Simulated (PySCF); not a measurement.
# Ag: 7 runs along one coordinate

System: Ag (Fm-3m, 1 atom in the cell).
Method: Kohn-Sham DFT of a periodic cell in Gaussian orbitals, LDA, DZVP-MOLOPT-SR/GTH-PBE, no spin polarisation (PySCF 2.14.0).

The 7 runs differ only in the geometry, by an even scaling of the cell at fixed fractional positions. The structure derives from an entry of the Crystallography Open Database.

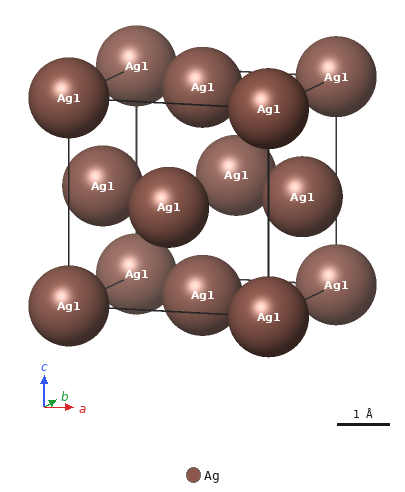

Figure 1. The structure of run 4 (spheres-only view of the cell 4 times as large as that of the calculation, set on its symmetry axes, seen slightly off an axis; atoms are numbered from 1 in the order of the input). An atom can appear more than once, as a periodic image.

### The input of run 4
```python
import json
import numpy as np
from pyscf.pbc import gto, scf, dft, df

cell = gto.Cell()
cell.basis = 'DZVP-MOLOPT-SR-GTH-q11'
cell.pseudo = 'GTH-PBE-q11'
cell.fromfile('Ag.xyz')
cell.ke_cutoff = 77  # hartree
cell.exp_to_discard = 0.02
cell.precision = 1e-08
cell.space_group_symmetry = True
cell.symmorphic = False
cell.max_memory = 5880  # MB
cell.verbose = 4
cell.build()

res = {}
kpts = cell.make_kpts([6, 6, 6], space_group_symmetry=True, time_reversal_symmetry=True)
cell.space_group_symmetry = False  # the mesh holds the operations; no search on the supercells of the integral code
mf = dft.KRKS(cell, kpts, xc='LDA_X,LDA_C_PW')
mf = mf.multigrid_numint()
mf = mf.smearing(sigma=0.00183747, method='fermi')  # hartree
mf.conv_tol = 1e-07
mf.max_cycle = 60

mf.kernel()
res.update(converged=bool(mf.converged), e_tot=mf.e_tot, nelec=cell.nelectron, nao=cell.nao, mesh=list(map(int, cell.mesh)), a=cell.lattice_vectors().tolist(), coords=cell.atom_coords().tolist(),
           mo_energy=[np.real(x).tolist() for x in mf.mo_energy], mo_occ=[np.real(x).tolist() for x in mf.mo_occ])
res.update(e_free=mf.e_free, e_zero=mf.e_zero)
res.update(kpts=kpts.kpts_scaled_ibz.tolist(), weights=kpts.weights_ibz.tolist())
res['parts'] = {k: float(np.real(v)) for k, v in mf.scf_summary.items() if np.isscalar(v)}
json.dump(res, open('results.json', 'w'))
if not mf.converged:
    raise SystemExit('SCF not converged')

print('levels (eV)')
for i, kp in enumerate(res['kpts'][:40]):
    print('k %7.4f %7.4f %7.4f  ' % tuple(kp), ' '.join('%.3f' % (x * 27.211386) for x in res['mo_energy'][i][:11]))

mf = mf.to_khf()  # unfold to the whole mesh
kpts = mf.kpts
# Mulliken populations
dm, s = np.asarray(mf.make_rdm1()), np.asarray(mf.get_ovlp())
sites = cell.aoslice_by_atom()[:, 2:]
tot = np.einsum('kij,kji->i', dm, s).real / len(kpts)
res['mulliken'] = [cell.atom_charge(i) - tot[a0:a1].sum() for i, (a0, a1) in enumerate(sites)]
print('Mulliken charges', np.round(res['mulliken'], 5))
res['done'] = True
json.dump(res, open('results.json', 'w'))
```

### File Ag.xyz of run 4
```
1
Lattice="0.0000000000 2.0427500000 2.0427500000 2.0427500000 0.0000000000 2.0427500000 2.0427500000 2.0427500000 0.0000000000" Properties=species:S:1:pos:R:3 pbc="T T T"
Ag     0.0000000000      0.0000000000      0.0000000000
```

Command:
```bash
OMP_NUM_THREADS=4 python -u run.py > log
```

Lattice vectors (Å) and fractional positions of run 4:
```
   0.000000    2.042750    2.042750
   2.042750    0.000000    2.042750
   2.042750    2.042750    0.000000
Ag  0.000000  0.000000  0.000000
```

Run 5 has the same physical settings and fractional positions; its lattice vectors (Å) are:
```
   0.000000    2.056279    2.056279
   2.056279    0.000000    2.056279
   2.056279    2.056279    0.000000
```

### Results, with one run withheld

```tsv
run	volume per atom (Å³)	free energy per atom, from the lowest run given (meV)
1	16.025	11.21
2	16.366	2.44
3	16.707	0.00
4	17.048	3.10
5	17.389	?
6	17.730	23.14
7	18.071	38.83
```

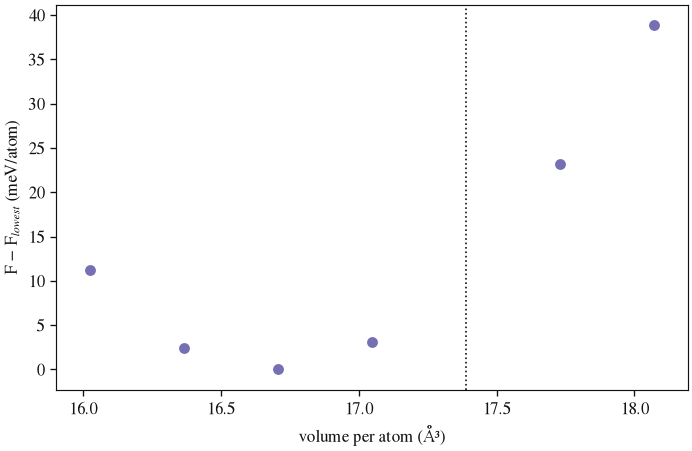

Figure 2. Free energy per atom of the runs given; the dotted line marks run 5.

Estimate the energy of run 5 from the others.

A cubic polynomial in V^(−2/3) (the Birch–Murnaghan form), fitted to the 6 runs given, misses them by at most 0.01 meV per atom. With x = V^(−2/3) − 0.15145 Å⁻², it reads F = 1.9081 − 2199.3 x + 6.212e+05 x² + 3.8454e+06 x³ (meV per atom). At run 5 it gives 11.03 meV per atom, and the run itself gives 11.02. The fit has its minimum at 16.678 Å³ per atom, where V d²F/dV² gives 129 GPa: the bulk modulus at this level, since symmetry fixes the shape and the positions.

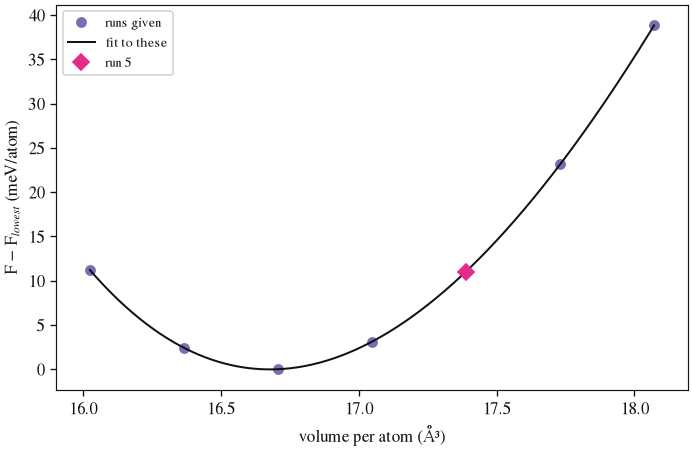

Figure 3. The fit and the withheld run.

### Output, shortened to warnings, some set-up lines, iterations and results (run 5)
```
k-points in IBZ                         weights
[...]
cycle= 1 E= -36.9075459436509  delta_E= 0.0394  |g|= 0.956  |ddm|= 11.6
cycle= 2 E= -36.8867009758157  delta_E= 0.0208  |g|= 1.25  |ddm|= 24.3
cycle= 3 E= -36.9443558795401  delta_E= -0.0577  |g|= 0.0124  |ddm|= 14.5
cycle= 4 E= -36.9443636707243  delta_E= -7.79e-06  |g|= 0.00105  |ddm|= 0.117
cycle= 5 E= -36.9443636691419  delta_E= 1.58e-09  |g|= 6.37e-06  |ddm|= 0.0117
    sigma = 0.00183747  Optimized mu = 0.456100076988  entropy = 0.150561641821
nelec by numeric integration = 10.999999999999996
    Total E(T) = -36.9443636684616  Free energy = -36.9446403209616  E0 = -36.9445019947116
Extra cycle  E= -36.9443636684616  delta_E= 6.8e-10  |g|= 8.93e-06  |ddm|= 0.000165
converged SCF energy = -36.9443636684616
levels (eV)
k  0.0000  0.0000  0.0000   4.884 7.900 7.900 7.900 8.918 8.918 33.244 34.524 34.524 34.524 41.458
k  0.5000  0.5000  0.0000   6.290 6.432 9.672 9.913 9.913 14.149 19.211 23.377 23.377 30.180 31.218
k  0.5000  0.5000  0.5000   6.314 7.879 7.879 9.706 9.706 12.179 16.116 31.041 31.041 33.437 37.950
k  0.6667  0.6667  0.0000   6.654 6.768 9.286 9.286 9.475 10.392 24.856 25.305 25.305 30.218 32.424
k  0.6667  0.6667  0.3333   6.954 7.521 8.123 8.876 9.433 15.689 18.359 20.044 26.937 33.351 45.160
k  0.6667  0.6667  0.6667   6.412 8.010 8.010 9.280 9.336 9.336 20.526 32.008 32.008 34.054 39.011
k  0.8333  0.5000  0.3333   6.795 6.969 8.493 9.163 9.914 16.513 19.350 20.555 21.390 35.417 36.711
k  0.8333  0.5000  0.5000   6.602 6.850 8.959 9.204 9.800 13.843 20.364 21.662 24.790 31.263 35.531
k  0.8333  0.6667  0.3333   7.245 7.289 7.931 8.798 9.670 16.232 16.891 22.787 23.458 35.102 42.987
k  0.8333  0.6667  0.5000   7.183 7.251 7.885 9.110 9.275 12.385 22.145 22.153 25.676 35.691 36.050
k  0.8333  0.8333  0.0000   5.919 7.499 8.303 8.303 8.592 9.098 30.021 30.021 30.979 34.957 39.300
k  0.8333  0.8333  0.1667   6.784 7.499 8.080 8.466 9.456 9.818 23.140 28.106 29.525 31.508 37.242
k  0.8333  0.8333  0.3333   6.710 7.649 8.283 8.541 9.733 13.165 17.225 26.429 28.187 31.219 42.220
k  0.8333  0.8333  0.5000   6.856 7.729 8.267 8.483 9.237 12.069 19.069 25.115 30.802 32.220 40.993
k  0.8333  0.8333  0.6667   6.681 7.527 8.139 8.420 8.562 9.730 25.403 25.671 35.450 35.870 37.174
k  0.8333  0.8333  0.8333   5.650 7.795 8.073 8.073 8.892 8.892 27.348 33.660 33.660 35.286 42.262
Mulliken charges [0.]
```

Run times: 7 timed runs behind this took 22 to 26 s of wall time each (median 24 s), on 4 threads of Intel Xeon Platinum 8375C (Ice Lake). The hosts were shared with other jobs.
